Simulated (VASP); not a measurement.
# TePt: pressure against volume scale, fitted and tested on a withheld row

The database entry behind the starting cell differs from later determinations by our own check (c about 0.8 % long), so it need not match the best structure at ambient conditions.

System: TePt, 2 Te and 2 Pt in the cell, space group R-3m. From the study “A VASP study of TePt (r2SCAN + rVV10): structure first, properties next”.

Method: r2SCAN with rVV10; plane waves and PAW (Te, Pt) (VASP 6.6.1). Settings shared by all rows: PAW datasets (Te, Pt), PAW release PBE 64, 6×6×6 k-mesh, ENCUT 400 eV, ISMEAR 0, SIGMA 0.05 eV. Spin-orbit coupling is left out, and with elements this heavy it would split and shift bands near the Fermi level. The k-sampling is coarse for a metal, so the Fermi level, pressures and the shape of the cell carry errors. No search among competing phases was made, and a listed structure need not be the one stable at ambient conditions. All values are for a static lattice at zero temperature.

Computed values, one withheld:

```tsv
volume scale	pressure (GPa)
0.94	9.38
0.96	5.86
0.98	2.76
1	0.03
1.02	?
1.04	-4.54
1.06	-6.44
```

Q: Fit the rows given and predict the pressure at volume scale = 1.02.

**Law.** The bulk modulus is B = −dP/d ln V, and it changes with volume, so the pressure is fitted as a parabola in u = ln(V/1). In symbols, P = c0 + c1 u + c2 u², with pressure in GPa.

**Fit.** Least squares on 6 rows gives c0 = 0.012503, c1 = -130.09 and c2 = 338.603.

```tsv
volume scale	u	computed	fit	computed − fit
0.94	-0.061875	9.38	9.358	0.022
0.96	-0.040822	5.86	5.887	-0.027
0.98	-0.020203	2.76	2.779	-0.019
1	0	0.03	0.013	0.017
1.04	0.039221	-4.54	-4.569	0.029
1.06	0.058269	-6.44	-6.418	-0.022
```

At V = 1, where u = 0, the slope gives B = −dP/d ln V = 130 GPa. The fit crosses zero pressure at u = 9.6e-5, V = 1.

Shape and fractional positions are held, so this modulus can lie above that of a cell free to relax.

**Prediction.** At volume scale = 1.02, u = 0.019803, so the law predicts -2.431 GPa. The computed value is -2.40 GPa, 0.031 above the prediction (1.3 % of it). The row lies between fitted rows, so this is an interpolation. The miss is 1.3 times the rms residual of the fit, 0.023.

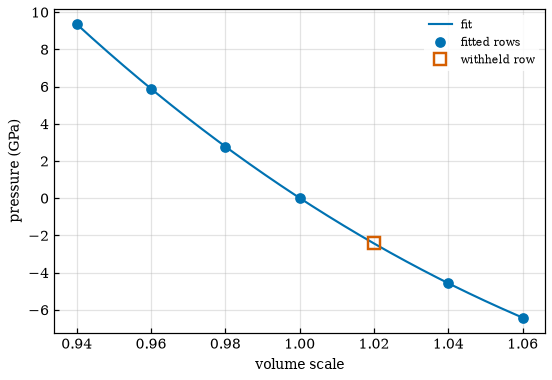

The rows, the fitted law and the withheld row.

Measured cost of this study's runs, whether or not they are used above (VASP, SCF, r2SCAN+rVV10, TePt, 4 atoms, k-mesh 6×6×6, cutoff 400 eV): 7 runs, 82 s to 1.7 min each, on 4 MPI ranks of Intel Xeon Platinum 8375C at 2.90GHz (Ice Lake), shared host.

[Lines on the potential files, build, host, timing and source positions are cut from VASP's logs without a mark.]

[Logs are printed without paths, hosts, clocks, repeated set-up lines and the standing remarks that a program may print on its own settings, such as how far it seeks lower states.]

[Hosts, paths, dates, database ids (printed as entryN), source tags and the programs' standing remarks are cut or masked in the printed files.]

[A measured line is paired with the nearest computed mode of its activity, which favours agreement.]

[In band tables of VASP the shares of atoms and orbitals are scaled to a sum of 1 inside the atoms' spheres.]
